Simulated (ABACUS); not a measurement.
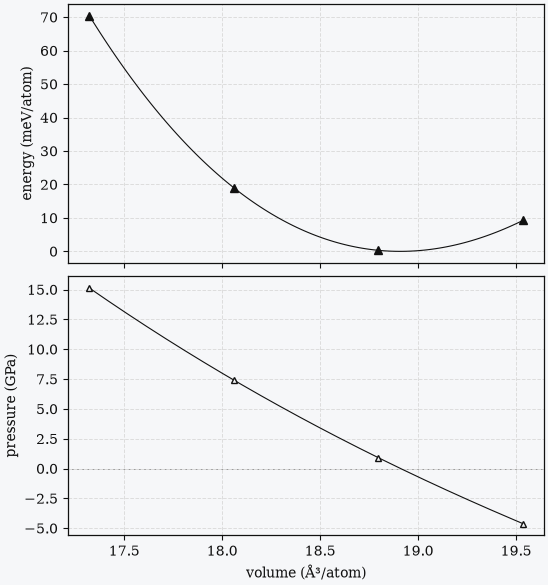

Computed with ABACUS 3.10.1: DFT in plane waves or numerical atomic orbitals with pseudopotentials, no spin polarisation; energies at scaled volumes of the given cell, shape and fractions fixed, counted from the fit's minimum, third-order Birch-Murnaghan fit. Level: BLYP.

```csv
setting,value
k mesh,10×10×10
occupations,Fermi–Dirac
smearing width,0.05 eV
potentials,PseudoDojo NC SR 0.5 PBE standard
wave cutoff,1361 eV
density cutoff,5442 eV
program settings,basis DZP
```

Cell as given: a = 2.882 Å, b = 2.882 Å, c = 2.882 Å, α = 109.47°, β = 109.47°, γ = 109.47°; 1 atom.

Figure. Energy and pressure against volume for Nb, space group Im-3m (No. 229).

A third-order Birch–Murnaghan fit gives V0 = 18.91 Å³/atom, B0 = 150 GPa and B′ = 3.3. The energy is 70.36 meV/atom at volume 17.32 Å³/atom and 9.22 meV/atom at 19.53 Å³/atom; the lowest computed point is at volume 18.80 Å³/atom (0.31 meV/atom), and no other minimum shows among the points. The pressure falls from 15.12 GPa at volume 17.32 Å³/atom to −4.61 GPa at 19.53 Å³/atom, and changes sign near 18.92 Å³/atom.

Limits of the calculation: home made orbitals.

Time and hardware: 4 of the runs behind this (BLYP equation of state) needed 4.7 to 7.3 s of wall time each, on 4 MPI ranks of Intel Xeon Platinum 8259CL (Skylake/Cascade Lake). The hosts were shared with other jobs, which can slow a run.
